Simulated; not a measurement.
# ScGa3 (Pm-3m): relaxation of cell and ions, by script

What cell does ScGa3 (Pm-3m) relax to? Wanted for ScGa3 (Pm-3m): a relaxation of cell and ions.

Computed with an electronic-structure code through its Python package. Level of theory: DFT PBEsol, plane waves, PAW.

**Experimental background.**

“Type-I superconductivity in ScGa3 and LuGa3 single crystals”, 2012, arxiv:1205.6836 reports, for a powder of ScGa3: lattice constant a 4.0919 Å.

The results are compared with them further down.

### 1 The structure

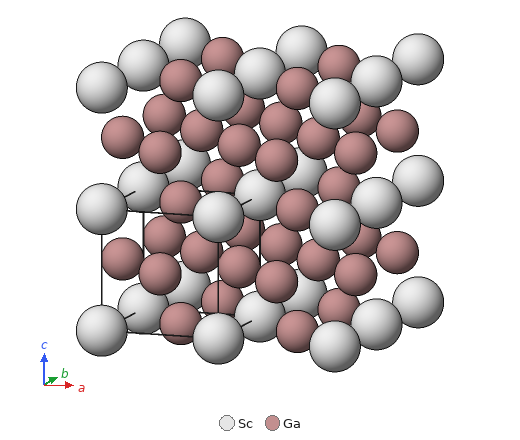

The structure that the script starts from, seen slightly off an axis (scandium white, gallium pink). 2×2×2 cells are drawn. Atoms on cell faces are repeated.

The script reads scga3.extxyz:

```xyz
4
Lattice="4.095 0.0 0.0 0.0 4.095 0.0 0.0 0.0 4.095" Properties=species:S:1:pos:R:3 pbc="T T T"
Sc    0.00000000    0.00000000    0.00000000
Ga    0.00000000    2.04750000    2.04750000
Ga    2.04750000    0.00000000    2.04750000
Ga    2.04750000    2.04750000    0.00000000
```

### 2 The code

File run_vcrelax.py:

```python
"""Cell relaxation of ScGa3."""

from dataclasses import dataclass
import warnings

import dft as az
from ase import Atoms
from ase.neighborlist import neighbor_list
import numpy as np


@dataclass
class Settings:
    xc: str = "pbesol"
    k_length: int = 25
    filling: str = "Fermi-Dirac"


settings = Settings()

def edges_and_angles(cell):
    cell = np.asarray(cell)
    a, b, c = np.linalg.norm(cell, axis=1)
    cosines = cell[1] @ cell[2] / (b * c), cell[0] @ cell[2] / (a * c), cell[0] @ cell[1] / (a * b)
    return (a, b, c, *np.degrees(np.arccos(cosines)))

warnings.simplefilter("ignore", az.DeckWarning)

system = az.Crystal.from_extxyz("scga3.extxyz")

# every cell quantity that the symmetry leaves free
model = (
    system.calculation()
    .functional(settings.xc)
    .kpoints(length=settings.k_length)
    .occupations(settings.filling)
    .relax(cell=True, stress_tolerance=0.05)
)
steps = []


def follow(event):
    if event["event"] != "relax_step":
        return
    row = event["data"]
    steps.append(row)
    print(f"step {row['step']:3d}  E = {row['lagrangian_ev']:.5f} eV  largest force component = {row['allowed_force_max_ev_ang']:.4f} eV/A  P = {row['pressure_gpa']:.3f} GPa")


outcome = model.session().plan(threads=1).execute(on_event=follow)
r = outcome.report

first, last = steps[0], steps[-1]
symbols = [site.symbol for site in outcome.lattice.sites]
print(f"energy gained {first['lagrangian_ev'] - last['lagrangian_ev']:.4f} eV in {len(steps) - 1} steps")
for label, vectors in (("before", first["cell_ang"]), ("after", outcome.lattice.cell_ang)):
    print(label, "a b c (A) {:.4f} {:.4f} {:.4f}  angles {:.2f} {:.2f} {:.2f}".format(*edges_and_angles(vectors)), f" V = {abs(np.linalg.det(vectors)):.3f} A^3")
print("final stress xx yy zz (GPa, compression positive):", np.round(np.diag(r["stress_gpa"]), 3) + 0.0)

final = Atoms(symbols, positions=last["positions_ang"], cell=outcome.lattice.cell_ang, pbc=True)
i, j, d = neighbor_list("ijd", final, 4.5)
print("neighbours within 1.2 times the shortest distance of each atom (A)")
for atom in range(len(final)):
    near = [m for m in np.argsort(d) if i[m] == atom]
    shell = [m for m in near if d[m] < 1.2 * d[near[0]]]
    print(f"{symbols[atom]}{atom} ({len(shell)}):", ", ".join(f"{symbols[j[m]]} {d[m]:.3f}" for m in shell))

print("relaxed fractional positions")
for site in outcome.lattice.sites:
    print(f"  {site.symbol:2s}", " ".join(f"{v % 1:8.5f}" for v in np.round(site.position_frac, 5)))

change = np.array(last["positions_ang"]) @ np.linalg.inv(last["cell_ang"]) - np.array(first["positions_ang"]) @ np.linalg.inv(first["cell_ang"])
moved = np.linalg.norm(change @ np.array(last["cell_ang"]), axis=1)
print("displacement within the cell, strain taken out (A):", " ".join(f"{s}:{d:.3f}" for s, d in zip(symbols, moved)))

print("atom   start x y z (A)              end x y z (A)")
for symbol, a, b in zip(symbols, first["positions_ang"], last["positions_ang"]):
    print(f"{symbol:3s}", " ".join(f"{v:8.4f}" for v in a), "  ", " ".join(f"{v:8.4f}" for v in b))

for key in ("converged", "n_iterations", "n_electrons", "n_kpoints", "n_pw", "n_symmetry_ops", "free_energy_ev", "fermi_energy_ev"):
    print(f"{key:18s} {r[key]}")
```

### 3 The run

Run with:

```console
python run_vcrelax.py
```

Standard output:

```text
step   1  E = -13343.21932 eV  largest force component = 0.0000 eV/A  P = -2.493 GPa
step   2  E = -13343.23256 eV  largest force component = 0.0000 eV/A  P = 1.469 GPa
step   3  E = -13343.23728 eV  largest force component = 0.0000 eV/A  P = -0.077 GPa
step   4  E = -13343.23731 eV  largest force component = 0.0000 eV/A  P = -0.002 GPa
step   5  E = -13343.23673 eV  largest force component = 0.0000 eV/A  P = -0.002 GPa
energy gained 0.0174 eV in 4 steps
before a b c (A) 4.0950 4.0950 4.0950  angles 90.00 90.00 90.00  V = 68.669 A^3
after a b c (A) 4.0514 4.0514 4.0514  angles 90.00 90.00 90.00  V = 66.499 A^3
final stress xx yy zz (GPa, compression positive): [-0.002 -0.002 -0.002]
neighbours within 1.2 times the shortest distance of each atom (A)
Sc0 (12): Ga 2.865, Ga 2.865, Ga 2.865, Ga 2.865, Ga 2.865, Ga 2.865, Ga 2.865, Ga 2.865, Ga 2.865, Ga 2.865, Ga 2.865, Ga 2.865
Ga1 (12): Ga 2.865, Ga 2.865, Sc 2.865, Ga 2.865, Sc 2.865, Sc 2.865, Ga 2.865, Ga 2.865, Ga 2.865, Ga 2.865, Sc 2.865, Ga 2.865
Ga2 (12): Sc 2.865, Ga 2.865, Ga 2.865, Ga 2.865, Ga 2.865, Ga 2.865, Ga 2.865, Sc 2.865, Ga 2.865, Sc 2.865, Ga 2.865, Sc 2.865
Ga3 (12): Ga 2.865, Ga 2.865, Ga 2.865, Ga 2.865, Sc 2.865, Sc 2.865, Sc 2.865, Ga 2.865, Sc 2.865, Ga 2.865, Ga 2.865, Ga 2.865
relaxed fractional positions
  Sc  0.00000  0.00000  0.00000
  Ga  0.00000  0.50000  0.50000
  Ga  0.50000  0.00000  0.50000
  Ga  0.50000  0.50000  0.00000
displacement within the cell, strain taken out (A): Sc:0.000 Ga:0.000 Ga:0.000 Ga:0.000
atom   start x y z (A)              end x y z (A)
Sc    0.0000   0.0000   0.0000     -0.0000  -0.0000  -0.0000
Ga    0.0000   2.0475   2.0475      0.0000   2.0257   2.0257
Ga    2.0475   0.0000   2.0475      2.0257   0.0000   2.0257
Ga    2.0475   2.0475   0.0000      2.0257   2.0257  -0.0000
converged          True
n_iterations       6
n_electrons        50.0
n_kpoints          20
n_pw               1309
n_symmetry_ops     48
free_energy_ev     -13343.236733462516
fermi_energy_ev    12.242082213880899
```

It took 13 s on 1 thread of Arm Neoverse V2, shared host; peak memory 0.42 GiB.

### 4 The run's own record

The report of the run holds:

| item | value |
| --- | --- |
| SCF cycles in all | 29 |
| k-points solved | 20 |
| plane waves | 1309 |
| bands | 30 |
| valence electrons | 50 |
| free energy (eV) | -13343.23673 |
| Fermi level (eV) | 12.242 |
| lowest empty less highest filled level on the mesh, by band count (eV) | -3.580 |
| pressure (GPa; positive when compressed) | 0.00 |

### 5 Path of the relaxation

The steps of the relaxation:

| step | energy from step 1 (eV/cell) | largest force component (eV/Å) | pressure (GPa) | volume (Å³) |
| --- | --- | --- | --- | --- |
| 1 | 0.0000 | 0.0000 | -2.49 | 68.67 |
| 2 | -0.0132 | 0.0000 | 1.47 | 65.38 |
| 3 | -0.0180 | 0.0000 | -0.08 | 66.56 |
| 4 | -0.0180 | 0.0000 | 0.00 | 66.50 |
| 5 | -0.0174 | 0.0000 | 0.00 | 66.50 |

Step 1 is the start. Step 5 repeats the geometry before it on a plane-wave basis chosen anew for that cell, so its energy need not be comparable with the rows above.

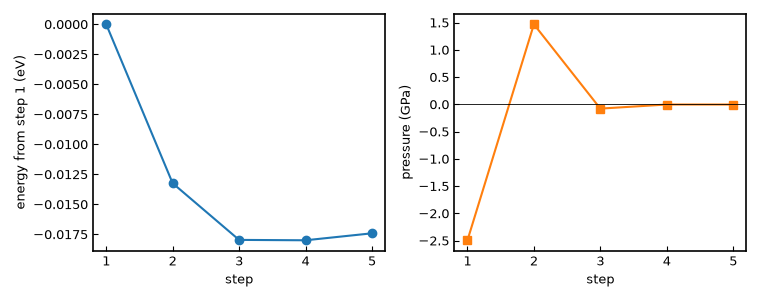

Energy and pressure along the relaxation.

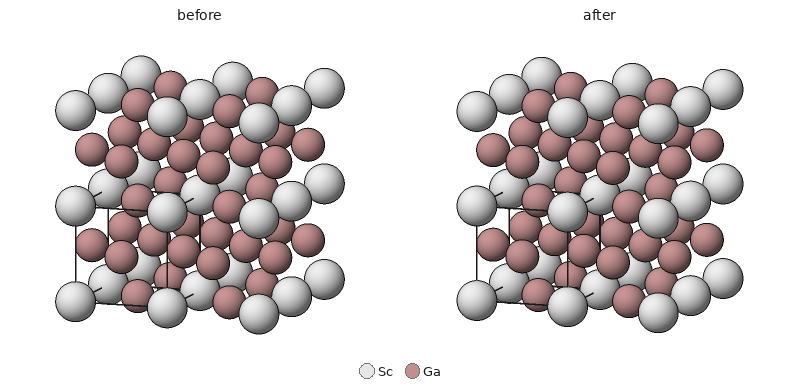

Before and after, at one scale. The change is too small to see at this scale.

|  | before | after | change |
| --- | --- | --- | --- |
| a (Å) | 4.095 | 4.051 | -1.1 % |
| b (Å) | 4.095 | 4.051 | -1.1 % |
| c (Å) | 4.095 | 4.051 | -1.1 % |
| volume (Å³/atom) | 17.17 | 16.62 | -3.2 % |
| shortest distance (Å) | 2.896 | 2.865 | -1.1 % |
| space group (0.01 Å) | Pm-3m | Pm-3m | same |

Forces and stress were held to the start's 48 operations: a distortion of lower symmetry was not tested.

### 6 Outcome

| quantity | value |
| --- | --- |
| free energy | -13343.2367 eV (-3335.8092 eV/atom) |
| moves of the relaxation | 3 |
| energy gained (ahead of the last change of basis) | 4.5 meV/atom |
| last largest force component | 0.0000 eV/Å |
| relaxed conventional cell | a = 4.051 Å, b = 4.051 Å, c = 4.051 Å, α = 90.00°, β = 90.00°, γ = 90.00° |
| space group at the end | Pm-3m |

In words: A measured lattice constant a of ScGa3 is 4.0919 Å (powder; “Type-I superconductivity in ScGa3 and LuGa3 single crystals”, 2012, arxiv:1205.6836); the calculated 4.051 Å misses it by -1.0 %. That is the cell relaxed with PBEsol, without thermal expansion or zero-point motion. Over 3 moves the cell shrank by 3.2 % in volume, and the space group stayed Pm-3m. What to keep in mind:
- Forces vanish by symmetry, so the ions can't move, and the end may be a saddle.
- The mesh is modest for a metal, so energies can be off by several to tens of meV an atom and pressures by half a GPa or more; differences at equal mesh fare better.
- An absolute Fermi energy rests on an arbitrary zero of the periodic potential and has no direct meaning.
- Energies along a relaxation are free energies. Rows at an unchanged volume are solved on a plane-wave basis chosen afresh for that cell, so the energy jumps there and such rows are no steps of the walk.
